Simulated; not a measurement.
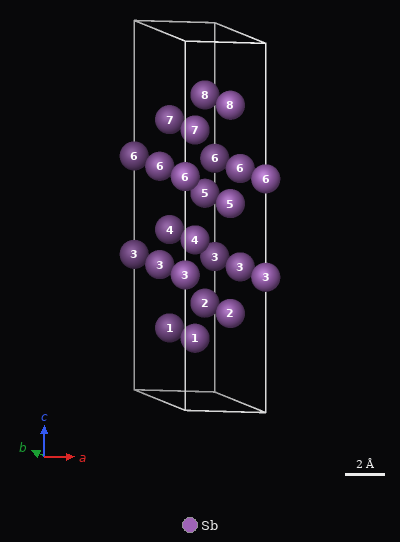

Fig. 1: The starting structure (spheres-only view of the 1 × 2 repeat of the cell, with the vacuum cut short, seen slightly off an axis; atoms are numbered from 1 in the order of the input).

# Geometry relaxation of Sb (part 1 of 2)

System: Sb (slab, 8 atoms in the cell).
Method: DFT PBE+D3(BJ), scalar-relativistic, plane waves, PAW, no spin polarisation.

The structure derives from an entry of the Crystallography Open Database. Figures and captions count atoms from 1; the log counts them from 0 in places.

## Input file
```yaml
crystal:
  lattice:
    - [4.3232166427, 0.0, 0.0]
    - [-2.1616083214, 3.7440154387, 0.0]
    - [0.0, 0.0, 27.5730517206]
  atoms:
    - { symbol: Sb, position: [0.3333333333, 0.6666666667, 0.2720047123] }
    - { symbol: Sb, position: [0.6666666667, 0.3333333333, 0.3276397632] }
    - { symbol: Sb, position: [0.0, 0.0, 0.4054565538] }
    - { symbol: Sb, position: [0.3333333333, 0.6666666667, 0.4610916047] }
    - { symbol: Sb, position: [0.6666666667, 0.3333333333, 0.5389083953] }
    - { symbol: Sb, position: [0.0, 0.0, 0.5945434462] }
    - { symbol: Sb, position: [0.3333333333, 0.6666666667, 0.6723602368] }
    - { symbol: Sb, position: [0.6666666667, 0.3333333333, 0.7279952877] }
basis:
  ecutwfc: 420
kpoints:
  mp_grid: { grid: [9, 9, 1] }
hamiltonian:
  xc: pbe
  dispersion: d3bj
scf:
  occupations: { method: gaussian, width: 0.1 }
output:
  forces: true
  eigenvalues: true
  write_density: true
  write_potential: true
  elf: true
  volumetric_format: npy
relax:
  adjacent_minimum: "off"
  f_tol: 0.02
  max_steps: 60
efield:
  axis: 3
  dipole_correction: true
```

Machine: 1 thread of AMD EPYC (Zen 3), 189 GiB of memory available, shared host.

Command:
```bash
dft run input.yaml --threads 1 --pin off --max-ram 2560MiB --backend cpu --events-out ev --progress --plain --runs-dir out
```

## What the program printed
```
Engine: dft, x86_64-unknown-linux-gnu
Pseudopotentials: kind: paw
Pseudopotential: Sb, paw, valence charge 15, recommended cutoff 420 eV (normal), Sb.paw
Functional definition: PBE
  parameter kappa = 0.804
  parameter beta = 0.06672455060314922
  exchange = pbe_x(kappa = kappa, mu = beta*pi^2/3)
  correlation = pbe_c(beta = beta)
Crystal: 8 atoms, lattice volume = 446.303 Å³
Basis set: ecut = 420 eV, 8739 PW (Γ), exchange–correlation on 60×60×384 points (8 copies of the dense FFT grid, shifted against one another)
Bands: 72, of which v1, the nominal top of the filled ones, is band 60 counted from 1 (59 counted from 0)
Symmetry: 6 space group operations
k-points: 12 of 81 (time reversal used)
Non-local potential: Sb, projectors of the file, l = 0: 2, l = 1: 2, l = 2: 2, l = 3: 2
PAW form: soft (Blöchl's): semilocal exchange-correlation on the pseudo side does not see the compensation charge
PAW one-centre angular grid: Sb, 590 points (default); XC on 64 Gauss nodes
Initial density: superposition of atomic densities (neutral atoms: chi_scale 0, normalization atom), corrected by the library's trained network
Initial wavefunctions: pseudopotential atomic-orbital guess
Functional: x = pbe(κ = 0.804, μ = 0.2195149727645171), c = pbe(β = 0.06672455060314922)
SCF iter   1: F=—  HF=-51878.767326 eV  |F-HF|=—  |Δ(HF+E_count)|=         —  Δρ=1.46e-3  dr2=4.12e-2  ethr=1.77e-3  p=0.000 e·Å  D=1.10e-13 V/Å  ΔV_dip=-0.00 eV  dr2_dipole=5.99e-7  V_vac-E_F(+/−)=4.27/4.27 eV  ⟨swp⟩=9.6  Hψ=3694  notcnv=0  defer=1
efield: sawtooth ramp at fractional position 0.9500 (placed from the atoms, in the widest stretch of the axis that holds none; the zero of the levels goes with the place), width 0.1000; the density the first Hamiltonian is built on has a dipole p = 0.000 e·Å; the dipole correction subtracts the counter field D = 1.10e-13 V/Å, which shifts the + side's vacuum level by -0.00 eV against the − side's; the planar-averaged density in the ramp window peaks in size at 1.9e-5 e/Å³
preconditioner: auto → LDOS  [insulator: Δε(μ)=0.188 eV  Ē_g=7.729 eV  σ=0.100 eV  W_gap=0.77  n_scr=96 (ndim 8)  ℏωp=11.1 eV  f_vac=0.430  D(μ)=0.77/eV (n_scr^D=4)  ε∞_Penn≈3.1  β→1.0]
SCF iter   2: F=—  HF=-51878.794291 eV  |F-HF|=—  |Δ(HF+E_count)|=   2.70e-2  Δρ=2.42e-3  dr2=3.63e-1  ethr=3.43e-5  p=-0.000 e·Å  D=-4.35e-5 V/Å  ΔV_dip=0.00 eV  dr2_dipole=7.99e-6  V_vac-E_F(+/−)=4.20/4.20 eV  ⟨swp⟩=2.9  Hψ=1887  notcnv=0  defer=66
SCF iter   3: F=—  HF=-51878.764124 eV  |F-HF|=—  |Δ(HF+E_count)|=   3.02e-2  Δρ=7.86e-4  dr2=3.21e-2  ethr=3.43e-5  p=-0.000 e·Å  D=-8.99e-6 V/Å  ΔV_dip=0.00 eV  dr2_dipole=8.74e-10  V_vac-E_F(+/−)=4.25/4.25 eV  ⟨swp⟩=2.1  Hψ=1598  notcnv=0  defer=66
SCF iter   4: F=—  HF=-51878.761137 eV  |F-HF|=—  |Δ(HF+E_count)|=   2.99e-3  Δρ=1.69e-4  dr2=5.39e-4  ethr=2.67e-5  p=-0.000 e·Å  D=-4.71e-6 V/Å  ΔV_dip=0.00 eV  dr2_dipole=1.16e-9  V_vac-E_F(+/−)=4.22/4.22 eV  ⟨swp⟩=1.9  Hψ=844  notcnv=0  defer=66
SCF iter   5: F=—  HF=-51878.761325 eV  |F-HF|=—  |Δ(HF+E_count)|=   1.89e-4  Δρ=1.11e-4  dr2=6.18e-4  ethr=4.49e-7  p=0.000 e·Å  D=2.25e-6 V/Å  ΔV_dip=-0.00 eV  dr2_dipole=3.51e-9  V_vac-E_F(+/−)=4.22/4.22 eV  ⟨swp⟩=3.4  Hψ=1838  notcnv=0  defer=13
SCF iter   6: F=—  HF=-51878.761259 eV  |F-HF|=—  |Δ(HF+E_count)|=   6.56e-5  Δρ=3.50e-5  dr2=1.50e-5  ethr=4.49e-7  p=-0.000 e·Å  D=-7.72e-7 V/Å  ΔV_dip=0.00 eV  dr2_dipole=1.63e-13  V_vac-E_F(+/−)=4.21/4.21 eV  ⟨swp⟩=2.0  Hψ=926  notcnv=0  defer=13
SCF iter   7: F=-51878.761256 eV  HF=-51878.761257 eV  |F-HF|=4.06e-7  |Δ(HF+E_count)|=   2.89e-6  Δρ=8.31e-6  dr2=7.22e-7  ethr=8.33e-9  p=0.000 e·Å  D=7.53e-7 V/Å  ΔV_dip=-0.00 eV  dr2_dipole=3.94e-10  V_vac-E_F(+/−)=4.21/4.21 eV  ⟨swp⟩=20.2  Hψ=8836  notcnv=0
SCF 1 converged in 7 iterations: F = -51878.761256 eV  dr2 = 7.22e-7
  greatest PAW one-centre occupation: 0.996 electrons in one spin orbital (limit 2), on the Sb atom at site 2 (counted from 0), in its partial waves of l = 2
relax step   1: F+E_penalty+E_count = -51878.76125620 eV  Δ(F+E_penalty+E_count) = +0.000e0 eV  max|allowed force component| = 1.374e-1 eV/Å  Δτ_max = 0.0000 Å  (7 SCF iters, dr2 threshold 1.00e-5 eV, accepted)
Initial density: handed on by an earlier stage of this run
Initial wavefunctions: those handed on with the density
iter 1 solved again at ethr=4.41e-6 eV; its pass at ethr=3.10e-3 eV (dr2=5.29e-3 eV) is discarded
SCF iter   1: F=—  HF=-51878.764668 eV  |F-HF|=—  |Δ(HF+E_count)|=         —  Δρ=1.46e-3  dr2=6.19e-3  ethr=4.41e-6  p=0.000 e·Å  D=7.53e-7 V/Å  ΔV_dip=-0.00 eV  dr2_dipole=3.79e-10  V_vac-E_F(+/−)=4.18/4.18 eV  ⟨swp⟩=2.1  Hψ=2762  notcnv=0  defer=57
efield: sawtooth ramp at fractional position 0.9500 (handed on by an earlier solve), width 0.1000; the density the first Hamiltonian is built on has a dipole p = 0.000 e·Å; the dipole correction subtracts the counter field D = 7.53e-7 V/Å, which shifts the + side's vacuum level by -0.00 eV against the − side's; the planar-averaged density in the ramp window peaks in size at 3.0e-6 e/Å³
preconditioner: auto → LDOS  [insulator: Δε(μ)=0.131 eV  Ē_g=7.699 eV  σ=0.100 eV  W_gap=0.62  n_scr=96 (ndim 8)  ℏωp=11.1 eV  f_vac=0.425  D(μ)=1.09/eV (n_scr^D=4)  ε∞_Penn≈3.1  β→1.0]
SCF iter   2: F=—  HF=-51878.765035 eV  |F-HF|=—  |Δ(HF+E_count)|=   3.67e-4  Δρ=3.06e-4  dr2=2.17e-3  ethr=4.41e-6  p=-0.000 e·Å  D=-2.32e-6 V/Å  ΔV_dip=0.00 eV  dr2_dipole=9.30e-10  V_vac-E_F(+/−)=4.19/4.19 eV  ⟨swp⟩=2.2  Hψ=1278  notcnv=0  defer=57
SCF iter   3: F=—  HF=-51878.764828 eV  |F-HF|=—  |Δ(HF+E_count)|=   2.06e-4  Δρ=1.85e-4  dr2=1.49e-3  ethr=1.81e-6  p=0.000 e·Å  D=2.83e-6 V/Å  ΔV_dip=-0.00 eV  dr2_dipole=7.80e-10  V_vac-E_F(+/−)=4.17/4.17 eV  ⟨swp⟩=2.0  Hψ=1417  notcnv=0  defer=57
SCF iter   4: F=—  HF=-51878.764715 eV  |F-HF|=—  |Δ(HF+E_count)|=   1.14e-4  Δρ=1.03e-4  dr2=1.26e-4  ethr=1.25e-6  p=-0.000 e·Å  D=-2.65e-7 V/Å  ΔV_dip=0.00 eV  dr2_dipole=2.39e-11  V_vac-E_F(+/−)=4.17/4.17 eV  ⟨swp⟩=1.9  Hψ=845  notcnv=0  defer=57
SCF iter   5: F=—  HF=-51878.764853 eV  |F-HF|=—  |Δ(HF+E_count)|=   1.38e-4  Δρ=2.35e-5  dr2=1.21e-5  ethr=1.05e-7  p=0.000 e·Å  D=2.39e-7 V/Å  ΔV_dip=-0.00 eV  dr2_dipole=7.39e-12  V_vac-E_F(+/−)=4.17/4.17 eV  ⟨swp⟩=3.0  Hψ=1580  notcnv=0  defer=57
SCF iter   6: F=-51878.764851 eV  HF=-51878.764851 eV  |F-HF|=2.55e-7  |Δ(HF+E_count)|=   1.69e-6  Δρ=5.11e-6  dr2=3.89e-7  ethr=9.84e-10  p=-0.000 e·Å  D=-1.24e-7 V/Å  ΔV_dip=0.00 eV  dr2_dipole=7.49e-16  V_vac-E_F(+/−)=4.17/4.17 eV  ⟨swp⟩=18.8  Hψ=7633  notcnv=0
SCF 2 converged in 6 iterations: F = -51878.764851 eV  dr2 = 3.89e-7
  greatest PAW one-centre occupation: 0.996 electrons in one spin orbital (limit 2), on the Sb atom at site 4 (counted from 0), in its partial waves of l = 2
relax step   2: F+E_penalty+E_count = -51878.76485102 eV  Δ(F+E_penalty+E_count) = -3.595e-3 eV  max|allowed force component| = 1.196e-1 eV/Å  Δτ_max = 0.0654 Å  (6 SCF iters, dr2 threshold 1.18e-6 eV, accepted)
SCF iter   1: F=—  HF=-51878.767664 eV  |F-HF|=—  |Δ(HF+E_count)|=         —  Δρ=3.36e-4  dr2=7.39e-4  ethr=3.73e-6  p=-0.000 e·Å  D=-1.24e-7 V/Å  ΔV_dip=0.00 eV  dr2_dipole=1.78e-13  V_vac-E_F(+/−)=4.18/4.18 eV  ⟨swp⟩=3.4  Hψ=1923  notcnv=0  defer=60
efield: sawtooth ramp at fractional position 0.9500 (handed on by an earlier solve), width 0.1000; the density the first Hamiltonian is built on has a dipole p = -0.000 e·Å; the dipole correction subtracts the counter field D = -1.24e-7 V/Å, which shifts the + side's vacuum level by +0.00 eV against the − side's; the planar-averaged density in the ramp window peaks in size at 2.8e-6 e/Å³
preconditioner: auto → LDOS  [insulator: Δε(μ)=0.137 eV  Ē_g=7.698 eV  σ=0.100 eV  W_gap=0.64  n_scr=96 (ndim 8)  ℏωp=11.1 eV  f_vac=0.425  D(μ)=1.05/eV (n_scr^D=4)  ε∞_Penn≈3.1  β→1.0]
SCF iter   2: F=—  HF=-51878.767885 eV  |F-HF|=—  |Δ(HF+E_count)|=   2.21e-4  Δρ=1.58e-4  dr2=1.33e-3  ethr=6.16e-7  p=0.000 e·Å  D=5.09e-7 V/Å  ΔV_dip=-0.00 eV  dr2_dipole=7.76e-13  V_vac-E_F(+/−)=4.18/4.18 eV  ⟨swp⟩=3.1  Hψ=1875  notcnv=0  defer=60
SCF iter   3: F=—  HF=-51878.767799 eV  |F-HF|=—  |Δ(HF+E_count)|=   8.62e-5  Δρ=8.16e-5  dr2=7.11e-4  ethr=6.16e-7  p=-0.000 e·Å  D=-6.00e-7 V/Å  ΔV_dip=0.00 eV  dr2_dipole=2.99e-12  V_vac-E_F(+/−)=4.19/4.19 eV  ⟨swp⟩=2.9  Hψ=1528  notcnv=0  defer=60
SCF iter   4: F=—  HF=-51878.767763 eV  |F-HF|=—  |Δ(HF+E_count)|=   3.62e-5  Δρ=5.29e-5  dr2=3.92e-5  ethr=5.92e-7  p=0.000 e·Å  D=2.59e-8 V/Å  ΔV_dip=-0.00 eV  dr2_dipole=1.93e-13  V_vac-E_F(+/−)=4.18/4.18 eV  ⟨swp⟩=1.8  Hψ=840  notcnv=0  defer=60
SCF iter   5: F=—  HF=-51878.767755 eV  |F-HF|=—  |Δ(HF+E_count)|=   8.05e-6  Δρ=1.47e-5  dr2=3.78e-6  ethr=3.27e-8  p=-0.000 e·Å  D=-4.02e-8 V/Å  ΔV_dip=0.00 eV  dr2_dipole=2.49e-14  V_vac-E_F(+/−)=4.18/4.18 eV  ⟨swp⟩=2.8  Hψ=1407  notcnv=0  defer=60
SCF iter   6: F=-51878.767754 eV  HF=-51878.767754 eV  |F-HF|=3.53e-7  |Δ(HF+E_count)|=   6.45e-7  Δρ=3.41e-6  dr2=4.01e-7  ethr=7.45e-10  p=0.000 e·Å  D=1.50e-8 V/Å  ΔV_dip=-0.00 eV  dr2_dipole=4.17e-14  V_vac-E_F(+/−)=4.18/4.18 eV  ⟨swp⟩=17.1  Hψ=7591  notcnv=0
SCF 3 converged in 6 iterations: F = -51878.767754 eV  dr2 = 4.01e-7
relax step   3: F+E_penalty+E_count = -51878.76775376 eV  Δ(F+E_penalty+E_count) = -2.903e-3 eV  max|allowed force component| = 1.417e-2 eV/Å  Δτ_max = 0.0214 Å  (6 SCF iters, dr2 threshold 8.94e-7 eV, accepted)
iter 1 solved again at ethr=3.32e-10 eV; its pass at ethr=3.10e-3 eV (dr2=3.98e-7 eV) is discarded
SCF iter   1: F=—  HF=-51878.767766 eV  |F-HF|=—  |Δ(HF+E_count)|=         —  Δρ=3.40e-6  dr2=3.99e-7  ethr=3.32e-10  p=0.000 e·Å  D=1.50e-8 V/Å  ΔV_dip=-0.00 eV  dr2_dipole=2.49e-14  V_vac-E_F(+/−)=4.18/4.18 eV  ⟨swp⟩=1.0  Hψ=2088  notcnv=0
efield: sawtooth ramp at fractional position 0.9500 (handed on by an earlier solve), width 0.1000; the density the first Hamiltonian is built on has a dipole p = 0.000 e·Å; the dipole correction subtracts the counter field D = 1.50e-8 V/Å, which shifts the + side's vacuum level by -0.00 eV against the − side's; the planar-averaged density in the ramp window peaks in size at 2.8e-6 e/Å³
preconditioner: auto → LDOS  [insulator: Δε(μ)=0.138 eV  Ē_g=7.697 eV  σ=0.100 eV  W_gap=0.64  n_scr=96 (ndim 8)  ℏωp=11.1 eV  f_vac=0.425  D(μ)=1.04/eV (n_scr^D=4)  ε∞_Penn≈3.1  β→1.0]
SCF iter   2: F=—  HF=-51878.767754 eV  |F-HF|=—  |Δ(HF+E_count)|=   1.21e-5  Δρ=6.73e-6  dr2=1.92e-6  ethr=3.32e-10  p=-0.000 e·Å  D=-5.40e-8 V/Å  ΔV_dip=0.00 eV  dr2_dipole=7.95e-16  V_vac-E_F(+/−)=4.18/4.18 eV  ⟨swp⟩=2.2  Hψ=1535  notcnv=0
SCF iter   3: F=-51878.767754 eV  HF=-51878.767754 eV  |F-HF|=3.07e-8  |Δ(HF+E_count)|=   2.51e-7  Δρ=8.33e-7  dr2=3.23e-8  ethr=8.33e-11  p=0.000 e·Å  D=7.12e-9 V/Å  ΔV_dip=-0.00 eV  dr2_dipole=1.44e-13  V_vac-E_F(+/−)=4.18/4.18 eV  ⟨swp⟩=8.5  Hψ=6363  notcnv=0
SCF 4 converged in 3 iterations: F = -51878.767754 eV  dr2 = 3.23e-8
  greatest PAW one-centre occupation: 0.996 electrons in one spin orbital (limit 2), on the Sb atom at site 5 (counted from 0), in its partial waves of l = 2
relax step   4: F+E_penalty+E_count = -51878.76775406 eV  Δ(F+E_penalty+E_count) = -2.977e-7 eV  max|allowed force component| = 1.421e-2 eV/Å  Δτ_max = 0.0000 Å  (3 SCF iters, accepted)
```

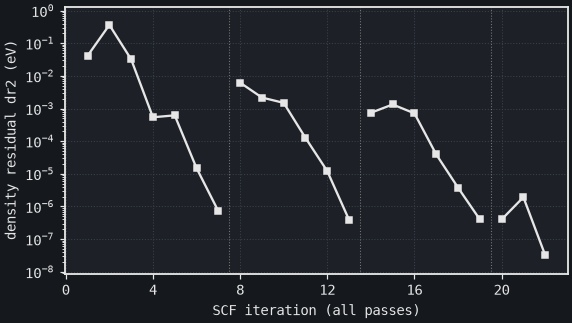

Fig. 2: Convergence of the self-consistent field: density residual dr2 against the SCF iteration. The dotted lines part the SCF passes of the relaxation: geometry steps, rejected trials and re-solves on a re-selected basis. The passes take 7, 6, 6 and 3 iterations.

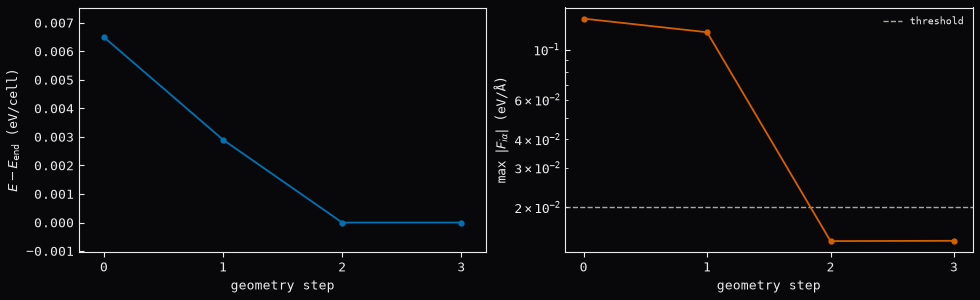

Fig. 3: Progress of the relaxation, step by step (the first geometry is step 0 here and step 1 in the log).

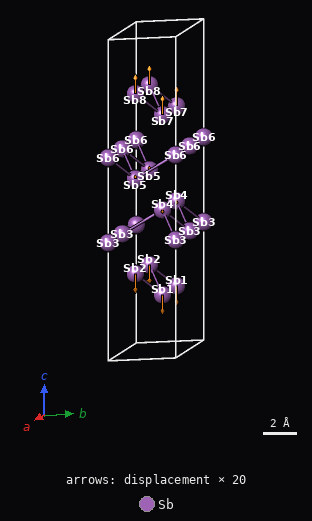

Fig. 4: The starting structure with the displacements as orange arrows, magnified 20 times (ball-and-stick view of the 2 × 1 repeat of the cell, with the vacuum cut short, seen slightly off an axis). The largest moves, 0.065 Å, are those of Sb1, Sb2, Sb7 and Sb8. The lattice vectors keep their values. Among the contacts that change: Sb3–Sb4 2.930 → 2.923 Å. Over 3 geometry steps the energy falls by 6.5 meV per cell of the calculation. Largest force component: 0.14 eV/Å at the start, 0.014 eV/Å at the end. (Atoms are counted from 1 in the order of the input.)

Timing: the PBE+D3(BJ) relaxation behind this (8 atoms in its input) took 6.6 min on one thread of AMD EPYC (Zen 3). The machine was shared, so the time is rough. The program was a development build.
